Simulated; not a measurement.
Geometry relaxation, with input and output: Si₂NH₅F₂

Si₂NH₅F₂, computed with RKS PBE0-D4/def2-SVP.

The input holds or restrains some coordinates. Figures and captions count atoms from 1; the log counts them from 0 in places.

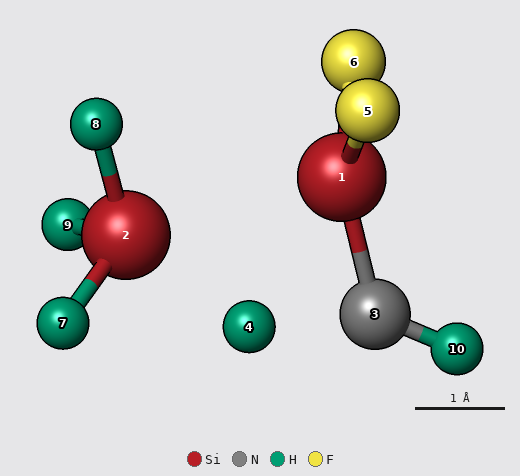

**Figure 1.** The structure as given in the input (ball-and-stick view, seen at a tilt; atoms are numbered from 1 in the order of the input). Bond lengths as drawn: F–Si 1.60 Å, H–N 1.02 Å, H–Si 1.46 to 1.47 Å and N–Si 1.64 Å.

Input file
```yaml
crystal:
  periodic: [false, false, false]
  atoms:
    - {symbol: Si, position_ang: [-1.009000, 0.013600, 0.598100]}
    - {symbol: Si, position_ang: [1.354100, -0.289200, -0.245300]}
    - {symbol: N, position_ang: [-1.362800, 0.805300, -0.798000]}
    - {symbol: H, position_ang: [0.014200, 0.519000, -1.067300]}
    - {symbol: F, position_ang: [-0.924600, 0.631300, 2.072400]}
    - {symbol: F, position_ang: [-1.519300, -1.428700, 1.068700]}
    - {symbol: H, position_ang: [2.355600, 0.713100, -0.619200]}
    - {symbol: H, position_ang: [1.779600, -0.671100, 1.105800]}
    - {symbol: H, position_ang: [1.569000, -1.498400, -1.042500]}
    - {symbol: H, position_ang: [-2.256700, 1.204900, -1.072600]}
basis:
  gaussian: {orbitals: def2-SVP}
hamiltonian: {xc: pbe0, dispersion: d4}
relax: {f_tol: 0.04, max_steps: 150, escape_saddle: false, constraints: [{distance: [1, 3]}, {distance: [0, 1]}, {distance: [2, 3]}]}
```

Machine: 4 threads of Arm Neoverse V1, 23 GiB of memory available, shared host.

Launched with:
```bash
dft run in.yaml --threads 4 --pin off --events-out ev --progress --plain --max-ram 9574MiB
```

What the program printed
```
Functional definition: PBE0
  name "PBE0"
  cite "Adamo & Barone, J. Chem. Phys. 110, 6158 (1999) doi:10.1063/1.478522"
  cite "Perdew, Burke & Ernzerhof, Phys. Rev. Lett. 77, 3865 (1996) doi:10.1103/PhysRevLett.77.3865"
  parent pbe
  parameter a = 0.25
  parameter kappa = 0.804
  parameter beta = 0.06672455060314922
  exchange = (1 - a)*pbe_x(kappa = kappa, mu = beta*pi^2/3) + a*exact_x
  correlation = pbe_c(beta = beta)
1047 factors; integrals over basis functions are off by at most 4.3e-4 eV
mean field evaluation 1: about -22729.0930 eV, gradient 6.3e1 eV
mean field evaluation 2: about -22707.2247 eV, gradient 1.1e2 eV
mean field evaluation 4: about -22736.6330 eV, gradient 7.4e0 eV
mean field evaluation 8: about -22736.7291 eV, gradient 3.1e-1 eV
mean field evaluation 16: about -22736.7293 eV, gradient 5.3e-5 eV
mean field -22736.72933499 eV, -835.5593915521 hartree, gradient 5.3e-5 eV, S^2 0.000000; 0 other end points of the search recorded, 0 dependent functions left out
the calculation of the forces begins
reference -22736.72936201 eV, -835.5593925452 hartree; 29, 29 occupied and 74, 74 virtual orbitals, 1047 factors
relax step   1: F+E_penalty+E_count = -22736.92166915 eV  Δ(F+E_penalty+E_count) = +0.000e0 eV  max|allowed force component| = 8.852e-1 eV/Å  Δτ_max = 0.0000 Å  (28 SCF iters, accepted)
  distance Si 1 - H 3 held at 1.767542 Å   reaction = -1.6365e0 eV/Å
  distance Si 0 - Si 1 held at 2.527302 Å   reaction = +1.2832e0 eV/Å
  distance N 2 - H 3 held at 1.431998 Å   reaction = +1.6637e0 eV/Å
these checks for a lower state are left out or cut short: starts, cluster_reference, orbital_swaps, neighbouring_geometries, increment
1047 factors; integrals over basis functions are off by at most 4.5e-4 eV
mean field -22737.00362272 eV, -835.5694714402 hartree, gradient 2.0e-5 eV, S^2 0.000000; 0 other end points of the search recorded, 0 dependent functions left out
[... from here on the field's lines of each further geometry are left out, up to the last ...]
relax step   2: F+E_penalty+E_count = -22737.18659500 eV  Δ(F+E_penalty+E_count) = -2.649e-1 eV  max|allowed force component| = 6.242e-1 eV/Å  Δτ_max = 0.1512 Å  (29 SCF iters, accepted)
relax step   3: F+E_penalty+E_count = -22737.25866496 eV  Δ(F+E_penalty+E_count) = -7.207e-2 eV  max|allowed force component| = 7.821e-1 eV/Å  Δτ_max = 0.1540 Å  (29 SCF iters, accepted)
relax step   4: F+E_penalty+E_count = -22737.32062041 eV  Δ(F+E_penalty+E_count) = -6.196e-2 eV  max|allowed force component| = 7.307e-1 eV/Å  Δτ_max = 0.0791 Å  (29 SCF iters, accepted)
relax step   5: F+E_penalty+E_count = -22737.40008978 eV  Δ(F+E_penalty+E_count) = -7.947e-2 eV  max|allowed force component| = 7.400e-1 eV/Å  Δτ_max = 0.1424 Å  (31 SCF iters, accepted)
relax step   6: F+E_penalty+E_count = -22737.47098091 eV  Δ(F+E_penalty+E_count) = -7.089e-2 eV  max|allowed force component| = 1.425e0 eV/Å  Δτ_max = 0.1957 Å  (31 SCF iters, accepted)
relax step   7: F+E_penalty+E_count = -22737.59152915 eV  Δ(F+E_penalty+E_count) = -1.205e-1 eV  max|allowed force component| = 1.154e0 eV/Å  Δτ_max = 0.1951 Å  (29 SCF iters, accepted)
relax step   8: F+E_penalty+E_count = -22737.69242398 eV  Δ(F+E_penalty+E_count) = -1.009e-1 eV  max|allowed force component| = 6.173e-1 eV/Å  Δτ_max = 0.1951 Å  (28 SCF iters, accepted)
relax step   9: F+E_penalty+E_count = -22737.35452082 eV  Δ(F+E_penalty+E_count) = +3.379e-1 eV  max|allowed force component| = 2.631e0 eV/Å  Δτ_max = 0.2000 Å  (29 SCF iters, rejected (line search))
relax step  10: F+E_penalty+E_count = -22737.72473529 eV  Δ(F+E_penalty+E_count) = -3.231e-2 eV  max|allowed force component| = 2.683e-1 eV/Å  Δτ_max = 0.0973 Å  (30 SCF iters, accepted)
relax step  11: F+E_penalty+E_count = -22737.73757595 eV  Δ(F+E_penalty+E_count) = -1.284e-2 eV  max|allowed force component| = 1.853e-1 eV/Å  Δτ_max = 0.0999 Å  (29 SCF iters, accepted)
relax step  12: F+E_penalty+E_count = -22737.74103645 eV  Δ(F+E_penalty+E_count) = -3.460e-3 eV  max|allowed force component| = 7.525e-2 eV/Å  Δτ_max = 0.0852 Å  (25 SCF iters, accepted)
the calculation of the forces begins
reference -22737.54715280 eV, -835.5894458024 hartree; 29, 29 occupied and 74, 74 virtual orbitals, 1049 factors
relax step  13: F+E_penalty+E_count = -22737.74272031 eV  Δ(F+E_penalty+E_count) = -1.684e-3 eV  max|allowed force component| = 2.554e-2 eV/Å  Δτ_max = 0.0250 Å  (28 SCF iters, accepted)
  distance Si 1 - H 3 held at 1.767542 Å   reaction = -2.0768e0 eV/Å
  distance Si 0 - Si 1 held at 2.527302 Å   reaction = +1.6799e0 eV/Å
  distance N 2 - H 3 held at 1.431998 Å   reaction = +3.0159e0 eV/Å
```

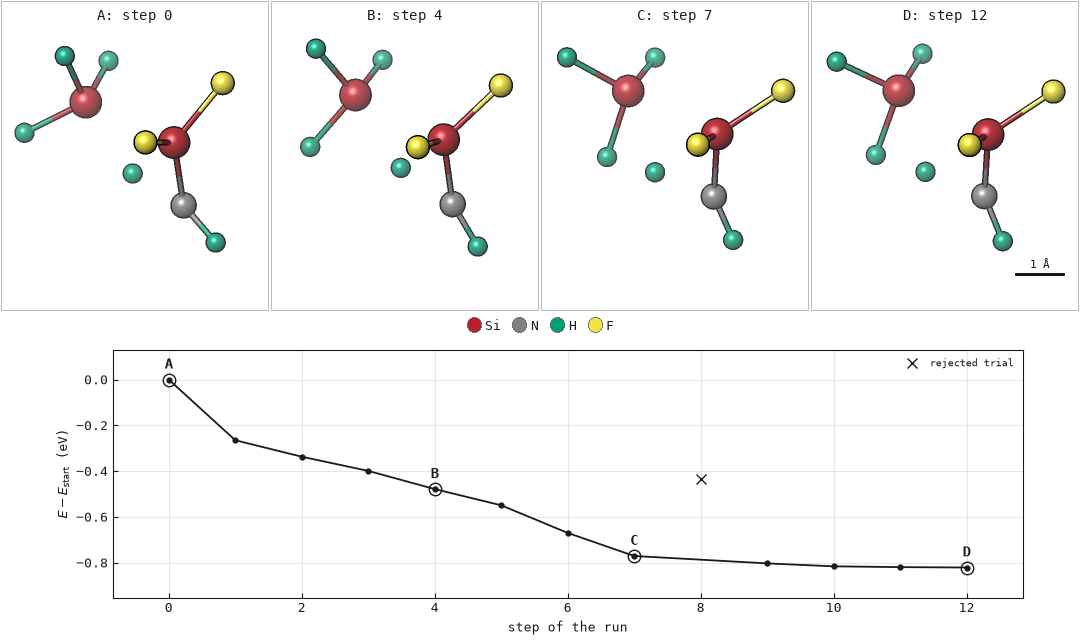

**Figure 2.** Frames of the restrained relaxation (ball-and-stick view, seen at a tilt) above the curves, on which the letters mark them (the first geometry is step 0 here and step 1 in the log).

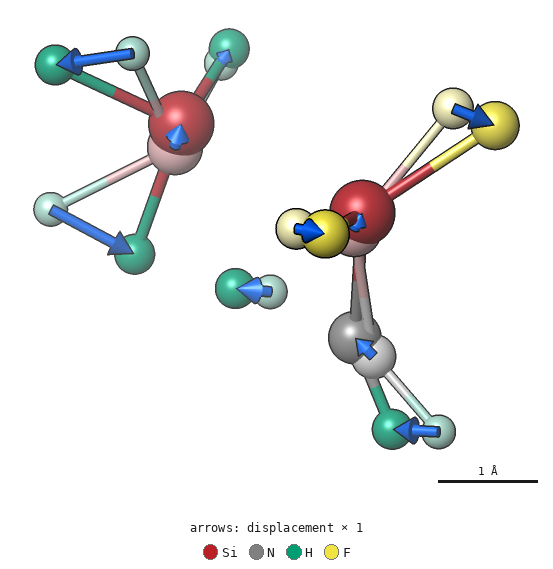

**Figure 3.** Start (faint) and end (solid) with the displacements as blue arrows, at true length (ball-and-stick view, seen at a tilt). The two geometries are laid on each other by the best rigid fit. After 12 geometry steps the energy has fallen by 0.821 eV. The largest force component goes from 0.89 to 0.026 eV/Å. The line search rejected the trial step at point 8 (counted from 0) and went back. The largest move after the best rigid fit is that of H7, 0.97 Å. Largest moves by element: H 0.97 Å, F 0.46 Å, Si 0.29 Å, N 0.27 Å. Among the contacts that change: Si2–H7 1.465 → 1.538 Å, Si2–H8 1.467 → 1.496 Å, Si2–H9 1.464 → 1.492 Å, Si1–F5 1.601 → 1.616 Å. Among the angles that change: Si1–N3–H10 127.4° → 140.2°, N3–Si1–F6 128.0° → 119.5°, F5–Si1–F6 95.4° → 102.4°. (Atoms are counted from 1 in the order of the input.)

```
1049 factors; integrals over basis functions are off by at most 1.1e-3 eV
mean field -22737.54712647 eV, -835.5894448346 hartree, gradient 5.2e-6 eV, S^2 0.000000; 1 other end points of the search recorded, 0 dependent functions left out
the calculation of the forces begins
reference -22737.54715280 eV, -835.5894458024 hartree; 29, 29 occupied and 74, 74 virtual orbitals, 1049 factors
Total energy: -22737.74274665 eV, -835.5966337437 hartree
Atom 0 at    -1.056610    -0.133543     0.724942 Å, force     1.584310    -0.245350    -0.504369 eV/Å
Atom 1 at     1.330974    -0.496850    -0.019843 Å, force    -0.375640    -1.155804     1.450820 eV/Å
Atom 2 at    -1.121573     0.746651    -0.677089 Å, force     2.992806    -0.130141    -0.331583 eV/Å
Atom 3 at     0.301008     0.688948    -0.830556 Å, force    -4.208203     1.508416    -0.625748 eV/Å
Atom 4 at    -1.255914     0.588984     2.157018 Å, force    -0.000466    -0.005068     0.015875 eV/Å
Atom 5 at    -1.967683    -1.459077     0.876296 Å, force     0.017593     0.025541    -0.007124 eV/Å
Atom 6 at     1.468664     0.708281    -0.965927 Å, force    -0.001080     0.003281     0.004751 eV/Å
Atom 7 at     2.532948    -0.354255     0.858691 Å, force    -0.017677     0.010971    -0.005591 eV/Å
Atom 8 at     1.515964    -1.653988    -0.943090 Å, force    -0.009481    -0.000101    -0.004986 eV/Å
Atom 9 at    -1.747679     1.364649    -1.180342 Å, force     0.017837    -0.011745     0.007954 eV/Å
Dipole moment:     0.377798     0.199497    -0.370274 e Å
```

Trajectory as extended XYZ (Å, eV, eV/Å), 13 frames, from step=1 to step=13
```
10
Properties=species:S:1:pos:R:3:forces:R:3 step=1 energy=-22736.92167
Si   -1.0090    0.0136    0.5981    1.7226  -0.2764  -0.2655
Si    1.3541   -0.2892   -0.2453    0.3707  -0.7972   0.8407
N    -1.3628    0.8053   -0.7980    1.0745  -0.2497  -0.1784
H     0.0142    0.5190   -1.0673   -3.2840   0.8504   0.4370
F    -0.9246    0.6313    2.0724    0.0229   0.8594   0.2385
F    -1.5193   -1.4287    1.0687   -0.3517  -0.6408  -0.5095
H     2.3556    0.7131   -0.6192    0.1565   0.6244  -0.2787
H     1.7796   -0.6711    1.1058    0.2435  -0.1783   0.7093
H     1.5690   -1.4984   -1.0425   -0.0171  -0.4376  -0.4379
H    -2.2567    1.2049   -1.0726    0.0622   0.2459  -0.5557
10
Properties=species:S:1:pos:R:3:forces:R:3 step=2 energy=-22737.18659
Si   -0.9814    0.0424    0.5878    0.8239  -0.1935  -0.1965
Si    1.3840   -0.3606   -0.2059    0.7052  -0.3798   0.8798
N    -1.3775    0.8341   -0.7995    1.0780  -0.5196   0.4086
H     0.0060    0.4850   -0.9203   -2.9459   1.0241  -0.3286
F    -0.9721    0.6941    2.0585    0.1283   0.5003   0.0313
F    -1.4897   -1.4215    1.0139   -0.1706  -0.4277  -0.3320
H     2.2396    0.7913   -0.6614   -0.1725  -0.1007  -0.0274
H     1.8968   -0.7421    1.1526    0.0387   0.0240  -0.0252
H     1.5660   -1.5410   -1.0980   -0.1094   0.0404  -0.0724
H    -2.2716    1.2181   -1.1278    0.6242   0.0325  -0.3376
10
Properties=species:S:1:pos:R:3:forces:R:3 step=3 energy=-22737.25867
Si   -0.9895    0.0068    0.5797    0.8089  -0.1701   0.0863
Si    1.4082   -0.3602   -0.1297    0.5165  -0.4516   0.5383
N    -1.3679    0.8221   -0.7963    1.1457  -0.5841   0.3885
H     0.0031    0.4151   -0.8704   -2.9852   1.3537  -0.5554
F    -0.9300    0.6919    2.0416   -0.0329   0.1721  -0.0946
F    -1.5581   -1.4546    0.9681   -0.0476  -0.0075  -0.2086
H     2.1386    0.8399   -0.7132   -0.2119  -0.3429   0.1713
H     2.0428   -0.7219    1.1976   -0.1074   0.0737  -0.3357
H     1.4630   -1.5129   -1.0971    0.1320   0.1536   0.1956
H    -2.2102    1.2736   -1.1802    0.7821  -0.1969  -0.1856
10
Properties=species:S:1:pos:R:3:forces:R:3 step=4 energy=-22737.32062
Si   -0.9902    0.0134    0.6059    0.7642  -0.3729   0.1204
Si    1.3952   -0.3878   -0.1265    0.5350  -0.4924   0.6566
N    -1.3686    0.8304   -0.7663    1.5248  -0.5510   0.1365
H     0.0095    0.4476   -0.8379   -3.2678   1.4285  -0.6691
F    -0.9803    0.7176    2.0633   -0.0154  -0.0074  -0.1982
F    -1.5605   -1.4622    0.9508   -0.0306   0.1522  -0.0965
H     2.0644    0.8254   -0.7361   -0.1022  -0.2109   0.1256
H     2.0967   -0.7308    1.1665   -0.0894   0.0913  -0.2439
H     1.5092   -1.5310   -1.0991   -0.0492   0.1553   0.1921
H    -2.1752    1.2771   -1.2204    0.7307  -0.1929  -0.0235
10
Properties=species:S:1:pos:R:3:forces:R:3 step=5 energy=-22737.40009
Si   -0.9896   -0.0272    0.6446    0.8158  -0.6562   0.2606
Si    1.3896   -0.3980   -0.1231    0.3521  -0.8620   1.2217
N    -1.3589    0.8158   -0.7101    2.1584  -0.1965  -0.8522
H     0.0309    0.4897   -0.8232   -4.0232   1.6821  -0.6332
F    -1.0250    0.7076    2.0894   -0.0190  -0.1921  -0.2223
F    -1.6619   -1.4809    0.9293    0.1359   0.4189   0.0019
H     1.9694    0.8186   -0.7749   -0.0444   0.0611  -0.0907
H     2.2118   -0.6703    1.1083   -0.0482   0.0608  -0.1527
H     1.5065   -1.5561   -1.0637   -0.0674   0.0827   0.0385
H    -2.0725    1.3005   -1.2764    0.7400  -0.3987   0.4285
10
Properties=species:S:1:pos:R:3:forces:R:3 step=6 energy=-22737.47098
Si   -0.9963   -0.0717    0.6850    0.9460  -0.9139   0.2717
Si    1.3826   -0.4215   -0.0934    0.2183  -1.0391   1.7127
N    -1.3132    0.8000   -0.6677    2.7611   0.2503  -1.6982
H     0.0911    0.5548   -0.8028   -4.6085   1.8870  -0.6334
F    -1.0933    0.6748    2.1209   -0.0322  -0.2082  -0.1686
F    -1.7698   -1.4907    0.9151    0.2405   0.5637   0.0224
H     1.7902    0.8115   -0.8534   -0.0823   0.0478  -0.0613
H     2.3577   -0.6022    1.0552   -0.1602   0.1207  -0.3542
H     1.4821   -1.5731   -1.0316   -0.0347  -0.0287  -0.0411
H    -1.9309    1.3178   -1.3272    0.7519  -0.6797   0.9500
10
Properties=species:S:1:pos:R:3:forces:R:3 step=7 energy=-22737.59153
Si   -1.0168   -0.1099    0.7119    1.0253  -0.7445  -0.0937
Si    1.3654   -0.4573   -0.0572    0.1620  -1.0309   1.9589
N    -1.2378    0.7856   -0.6564    3.2001   0.2238  -1.4519
H     0.1794    0.6294   -0.7898   -4.6647   1.8766  -0.7117
F    -1.1671    0.6306    2.1430   -0.0154  -0.1010  -0.0501
F    -1.8783   -1.4821    0.9094    0.2849   0.4950  -0.0391
H     1.6032    0.7939   -0.8939   -0.1247  -0.0797  -0.0009
H     2.5062   -0.5086    0.9700   -0.4618   0.0767  -0.5123
H     1.4586   -1.6028   -0.9999    0.0183  -0.0408  -0.0755
H    -1.8127    1.3209   -1.3369    0.5759  -0.6753   0.9763
10
Properties=species:S:1:pos:R:3:forces:R:3 step=8 energy=-22737.69242
Si   -1.0442   -0.1369    0.7456    1.2743  -0.2348  -0.8810
Si    1.3407   -0.4801   -0.0172   -0.3451  -1.1666   1.6859
N    -1.1250    0.7614   -0.6549    2.9215  -0.0206  -0.5742
H     0.2981    0.7095   -0.8058   -4.4004   1.4249  -0.5890
F    -1.2339    0.5934    2.1726   -0.0200   0.0119   0.0816
F    -1.9638   -1.4693    0.9143    0.2559   0.3422  -0.0873
H     1.4161    0.7555   -0.9341    0.3666  -0.0201   0.0775
H     2.5619   -0.4267    0.8829   -0.2647   0.0602  -0.3241
H     1.4528   -1.6038   -0.9905    0.0488  -0.0048  -0.0067
H    -1.7026    1.2967   -1.3130    0.1632  -0.3922   0.6173
10
Properties=species:S:1:pos:R:3:forces:R:3 step=9 energy=-22737.35452 accepted=F
Si   -1.1337   -0.0936    0.7431    3.5223  -1.8343   1.9731
Si    1.2557   -0.4322   -0.0074   -0.2144  -1.6583   1.9835
N    -1.0138    0.6293   -0.6809    1.5980   2.0733  -2.8541
H     0.3883    0.8253   -0.8964   -3.5012   0.4836   0.0287
F    -1.3045    0.6547    2.1645   -0.4471   0.1263  -0.2026
F    -1.8951   -1.4966    0.9649   -0.4457   0.2327  -0.1345
H     1.5732    0.8317   -0.8366   -0.4332   0.1916  -0.1528
H     2.5196   -0.5268    0.7987    0.0715   0.0653  -0.0755
H     1.3101   -1.5239   -1.0252    0.0238   0.0739  -0.1094
H    -1.6997    1.1319   -1.2245   -0.1738   0.2459  -0.4564
10
Properties=species:S:1:pos:R:3:forces:R:3 step=10 energy=-22737.72473
Si   -1.0616   -0.1169    0.7389    1.3951  -0.4140  -0.3513
Si    1.3278   -0.5074    0.0140   -0.5028  -0.9531   1.0485
N    -1.1147    0.7471   -0.6667    2.9675  -0.0941  -0.4013
H     0.3099    0.6871   -0.7992   -4.0289   1.5287  -0.7129
F    -1.2777    0.6131    2.1638    0.0350   0.0194   0.0142
F    -1.9759   -1.4427    0.8991    0.0906   0.0783  -0.0364
H     1.4812    0.7444   -0.8740   -0.1186  -0.0014  -0.0109
H     2.5851   -0.4044    0.7911    0.1405  -0.0497   0.2683
H     1.4696   -1.5926   -1.0011   -0.0529  -0.0549   0.0591
H    -1.7436    1.2722   -1.2660    0.0744  -0.0592   0.1226
10
Properties=species:S:1:pos:R:3:forces:R:3 step=11 energy=-22737.73758
Si   -1.0578   -0.1281    0.7265    1.8810  -0.3008  -0.4345
Si    1.3309   -0.4864   -0.0172   -0.5297  -1.2089   1.5356
N    -1.1134    0.7527   -0.6704    2.8948  -0.0090  -0.5274
H     0.3081    0.7007   -0.8351   -4.2119   1.4621  -0.5531
F    -1.2312    0.5889    2.1627   -0.0959   0.0183   0.0514
F    -1.9528   -1.4615    0.8778   -0.0831  -0.0030   0.0085
H     1.4743    0.7326   -0.9398    0.0251   0.0266  -0.0429
H     2.5284   -0.3786    0.8691    0.0462   0.0035  -0.0350
H     1.4652   -1.6382   -0.9548    0.0623   0.0127  -0.0242
H    -1.7515    1.3176   -1.2187    0.0112  -0.0015   0.0215
10
Properties=species:S:1:pos:R:3:forces:R:3 step=12 energy=-22737.74104
Si   -1.0579   -0.1320    0.7232    1.7006  -0.2768  -0.4989
Si    1.3296   -0.4987   -0.0201   -0.4313  -1.1627   1.4624
N    -1.1143    0.7460   -0.6807    2.8255  -0.0643  -0.3815
H     0.3067    0.6823   -0.8464   -4.1785   1.5193  -0.5685
F    -1.2597    0.5872    2.1567   -0.0224  -0.0032   0.0008
F    -1.9554   -1.4664    0.8717   -0.0246   0.0286   0.0002
H     1.4666    0.7029   -0.9713    0.0127  -0.0026  -0.0157
H     2.5227   -0.3381    0.8657    0.0167  -0.0110  -0.0210
H     1.5087   -1.6625   -0.9387    0.0260   0.0262   0.0204
H    -1.7468    1.3792   -1.1601    0.0752  -0.0534   0.0021
10
Properties=species:S:1:pos:R:3:forces:R:3 step=13 energy=-22737.74272
Si   -1.0566   -0.1335    0.7249    1.5843  -0.2454  -0.5044
Si    1.3310   -0.4969   -0.0198   -0.3756  -1.1558   1.4508
N    -1.1216    0.7467   -0.6771    2.9928  -0.1301  -0.3316
H     0.3010    0.6889   -0.8306   -4.2082   1.5084  -0.6257
F    -1.2559    0.5890    2.1570   -0.0005  -0.0051   0.0159
F    -1.9677   -1.4591    0.8763    0.0176   0.0255  -0.0071
H     1.4687    0.7083   -0.9659   -0.0011   0.0033   0.0048
H     2.5329   -0.3543    0.8587   -0.0177   0.0110  -0.0056
H     1.5160   -1.6540   -0.9431   -0.0095  -0.0001  -0.0050
H    -1.7477    1.3646   -1.1803    0.0178  -0.0117   0.0080
```

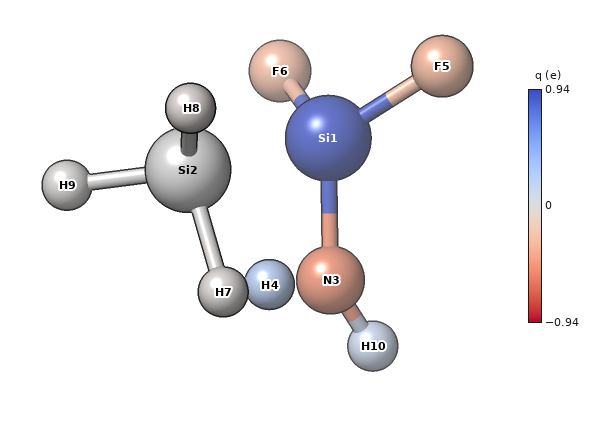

**Figure 4.** Mulliken charges, as the colour of each atom (ball-and-stick view, seen at a tilt; atoms are numbered from 1 in the order of the input). By element: Si +0.01 to +0.90, N −0.53, H −0.03 to +0.21 and F −0.33 e.

Key numbers

| quantity | value |
| --- | --- |
| outcome | converged under the restraints of the input |
| total energy | −22737.7427 eV |
| mean-field energy | −22737.5472 eV |
| dispersion energy | −0.1956 eV |
| SCF solution under orbital rotations | stable |
| largest force (length of the vector) at the end, held atoms and coordinates included | 4.514 eV/Å |
| dipole moment | 2.72 D |
| wall time | 22 s (CPU time 73 s) |
| peak memory | 0.22 GiB |
